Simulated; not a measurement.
# AlN (F-43m):V_N-V_Al, thermodynamic levels from a 54-atom cell, part 3 of 3

Charge states of V_N-V_Al in AlN (F-43m), set against the band edges. Model: a cell of 54 host atoms with 1 N and 1 Al taken out.

Place-levels on r2SCAN runs: charge-transition levels and formation energies with image-charge correction and potential alignment at the atomic sites; PAW set soft_1.

So far. Step 3 (Placing the levels, r2SCAN): Under r2SCAN the gap is 3.92 eV, (+2/+1) 0.70, (+1/0) 1.40, (0/−1) 1.87, (−1/−2) 2.45 eV.

### Step 4. The same at the relaxations' own k-points

The relaxations' own energies give the levels at their sampling, for comparison.

The input, levels.relax_mesh.yaml:

```yaml
host:
  run: host.relax.run
states: [qm2.relax.run, qm2_M2.relax.run, qm1_M1.relax.run, q0.relax.run, q0_M2.relax.run, qp1_M1.relax.run, qp2.relax.run, qp2_M2.relax.run]
chemical_potentials:
  "N":
    energy: -384.814403
    dataset: "<sha256 of the dataset>"
  Al:
    energy: -540.418346
    dataset: <sha256 of the dataset>
```

On the command line:

```console
$ dft place-levels levels.relax_mesh.yaml -- --threads 4 --pin off --max-ram 7536MiB
```

Numbers of over 12 decimals in the logs are rounded to 6 here.

Log:

```text
(+2/+1) 0.512 eV above the valence edge, 3.359 eV under the conduction edge
(+1/0) 1.252 eV above the valence edge, 2.619 eV under the conduction edge
(0/-1) 1.881 eV above the valence edge, 1.989 eV under the conduction edge
(-1/-2) 2.485 eV above the valence edge, 1.385 eV under the conduction edge
formation energy of charge +2: +8.828 eV with the Fermi level at the valence edge
formation energy of charge +1: +9.340 eV with the Fermi level at the valence edge
formation energy of charge 0: +10.591 eV with the Fermi level at the valence edge
formation energy of charge -1: +12.472 eV with the Fermi level at the valence edge
formation energy of charge -2: +14.957 eV with the Fermi level at the valence edge
  edges by r2scan, gap 3.870 eV; the host is sampled to repeats of 9.27 Å
[... the lines on each state left out ...]
```

It took 0.32 s on 4 threads of Arm Neoverse N1, shared host.

Levels between neighbouring charges, in eV above the valence top:

```tsv
	gap (eV)	(+2/+1)	(+1/0)	(0/−1)	(−1/−2)
one point at (¼, ¼, ¼)	3.87	0.51	1.25	1.88	2.49
a 2×2×2 shifted mesh	3.92	0.70	1.40	1.87	2.45
```

Going from one point at (¼, ¼, ¼) to a 2×2×2 shifted mesh moves the levels that carry no band-filling term by up to 0.19 eV and formation energies against the elements by up to 0.76 eV.

### Step 5. place-levels, PBEsol

PBEsol on the same structure is run to see how far the result rests on the functional, though not on the errors that semilocal functionals share.

The input, qm2.pbesol/input.yaml:

```yaml
crystal:
  checkpoint: "../qm2.relax.run"
  host: checkpoint
total_charge: -2
basis:
  ecutwfc: 420
  xc_grid: 2
hamiltonian:
  xc: pbesol
  pseudopotentials: { kind: paw, paw: { folder: soft_1 }, xc_functional: pbe }
kpoints:
  mp_grid: { grid: [2, 2, 2], shift: [0.5, 0.5, 0.5] }
scf:
  occupations: { method: fermi_dirac, width: 0.01 }
  max_iter: 80
output:
  forces: true
  eigenvalues: true
  charged_corrections:
    epsilon: 4.64
    static_epsilon: 8.51
    defect_position: [0.375, 0.375, 0.541667]
checkpoint:
  write: "../qm2.pbesol.run"
  compress: false
  write_wavefunctions: false
  write_every: 100000
```

The job ended after 35 s (4 threads; peak memory 1.8 GiB).

The input, levels.pbesol.yaml:

```yaml
host:
  run: host.pbesol.run
  levels_from: { run: edges.pbesol.run }
states: [qm2.pbesol.run, qm2_M2.pbesol.run, qm1_M1.pbesol.run, q0.pbesol.run, q0_M2.pbesol.run, qp1_M1.pbesol.run, qp2.pbesol.run, qp2_M2.pbesol.run]
geometry_from:
  qm2.pbesol.run: qm2.relax.run
  qm2_M2.pbesol.run: qm2_M2.relax.run
  qm1_M1.pbesol.run: qm1_M1.relax.run
  q0.pbesol.run: q0.relax.run
  q0_M2.pbesol.run: q0_M2.relax.run
  qp1_M1.pbesol.run: qp1_M1.relax.run
  qp2.pbesol.run: qp2.relax.run
  qp2_M2.pbesol.run: qp2_M2.relax.run
  host.pbesol.run: host.relax.run
chemical_potentials:
  "N":
    energy: -378.476431
    dataset: "<sha256 of the dataset>"
  Al:
    energy: -524.554572
    dataset: <sha256 of the dataset>
```

On the command line:

```console
$ dft place-levels levels.pbesol.yaml -- --threads 4 --pin off --max-ram 7536MiB
```

Log:

```text
(+2/+1) 0.470 eV above the valence edge, 2.710 eV under the conduction edge
(+1/0) 1.021 eV above the valence edge, 2.158 eV under the conduction edge
(0/-1) 1.633 eV above the valence edge, 1.547 eV under the conduction edge
(-1/-2) 2.220 eV above the valence edge, 0.959 eV under the conduction edge
formation energy of charge +2: +9.229 eV with the Fermi level at the valence edge
formation energy of charge +1: +9.699 eV with the Fermi level at the valence edge
formation energy of charge 0: +10.720 eV with the Fermi level at the valence edge
formation energy of charge -1: +12.353 eV with the Fermi level at the valence edge
formation energy of charge -2: +14.573 eV with the Fermi level at the valence edge
  edges by pbesol of host.levels_from (edges.pbesol.run), its mesh sampled to repeats of 33.99 Å (the valence edge +0.058 eV and the conduction edge -0.411 eV from those of the host's own run), gap 3.179 eV; the host is sampled to repeats of 18.54 Å
[... the lines on each state left out ...]
```

Wall time 0.74 s (4 threads).

Under PBEsol the gap is 3.18 eV, (+2/+1) 0.47, (+1/0) 1.02, (0/−1) 1.63, (−1/−2) 2.22 eV.

### Step 6. Side by side

Levels between neighbouring charges, in eV above each run's own valence top:

```tsv
	gap (eV)	(+2/+1)	(+1/0)	(0/−1)	(−1/−2)	CPU time a state at this stage (restarts are quicker than cold starts)
r2SCAN, 2×2×2 shifted mesh	3.92	0.70	1.40	1.87	2.45	9.5 min
PBEsol on r2SCAN structures, 2×2×2 shifted mesh	3.18	0.47	1.02	1.63	2.22	4.9 min
```

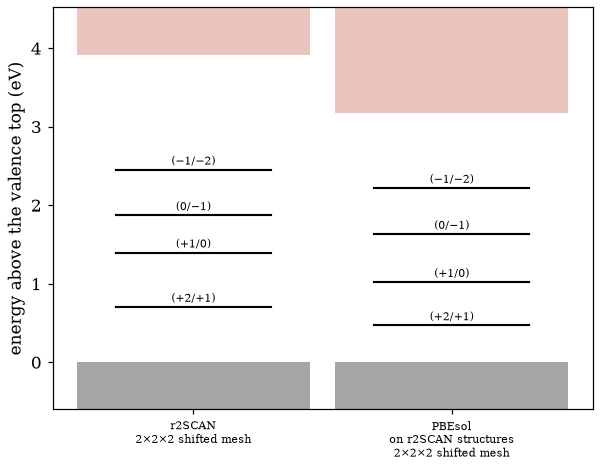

Levels between stable charges at each rung, each against its own band edges (shaded).

### Step 7. What came out

```json
{
  "gap of the host": "3.92 eV (r2SCAN)",
  "level (plus 2/plus 1)": "0.70 eV above the valence top",
  "level (plus 1/0)": "1.40 eV above the valence top",
  "level (0/minus 1)": "1.87 eV above the valence top",
  "level (minus 1/minus 2)": "2.45 eV above the valence top",
  "lowest of the charges placed, just above the valence top (0.02 eV)": "+2",
  "lowest of the charges placed, just below the conduction bottom (0.02 eV)": "−2",
  "lowest formation energy at mid-gap of the charges run, Al-rich": "8.06 eV",
  "lowest formation energy at mid-gap of the charges run, N-rich": "8.06 eV"
}
```

What this shows: Of the charges placed (−2, −1, 0, +1 and +2), the lowest changes at 0.70 eV (+2/+1), 1.40 eV (+1/0), 1.87 eV (0/−1) and 2.45 eV (−1/−2) above the valence top, in a gap of 3.92 eV. Charges above +2 and below −2 were not placed, so these runs say nothing of levels that involve them. States placed: +2 at 2 μB and 0 μB; +1 at 1 μB; 0 at 0 μB and 2 μB; −1 at 1 μB; −2 at 0 μB and 2 μB. Other spin states or structures, where not listed, weren't placed. Corrections reach 2.1 eV, so the cell is small for these charges and their levels are rough. Going from one point at (¼, ¼, ¼) to a 2×2×2 shifted mesh moves the levels that carry no band-filling term by up to 0.19 eV and formation energies against the elements by up to 0.76 eV. The program doubts the alignment of potentials for at least one state, a sign that the cell is small. Keep in mind: r2SCAN makes the gap too small and tends to spread out bound carriers; where a gas molecule sets a chemical potential or the host's formation energy, its binding is uncorrected; force components of up to 0.31 eV/Å remain in a run at the final settings.

[Logs are printed without paths, hosts, clocks, repeated set-up lines and the standing remarks that a program may print on its own settings, such as how far it seeks lower states.]

[Hosts, paths, dates, database ids (printed as entryN), source tags and the programs' standing remarks are cut or masked in the printed files.]

[Where a table of states has a column of steps, it counts the stored structures, which are thinned; the runs took as many ionic steps or more.]

[A defect's name tells the site on which it was built; relaxed atoms can leave that site.]

[For some hosts the program warned that the k-mesh of the response run may be too coarse for force constants and the static dielectric constant; such warnings are not shown here.]
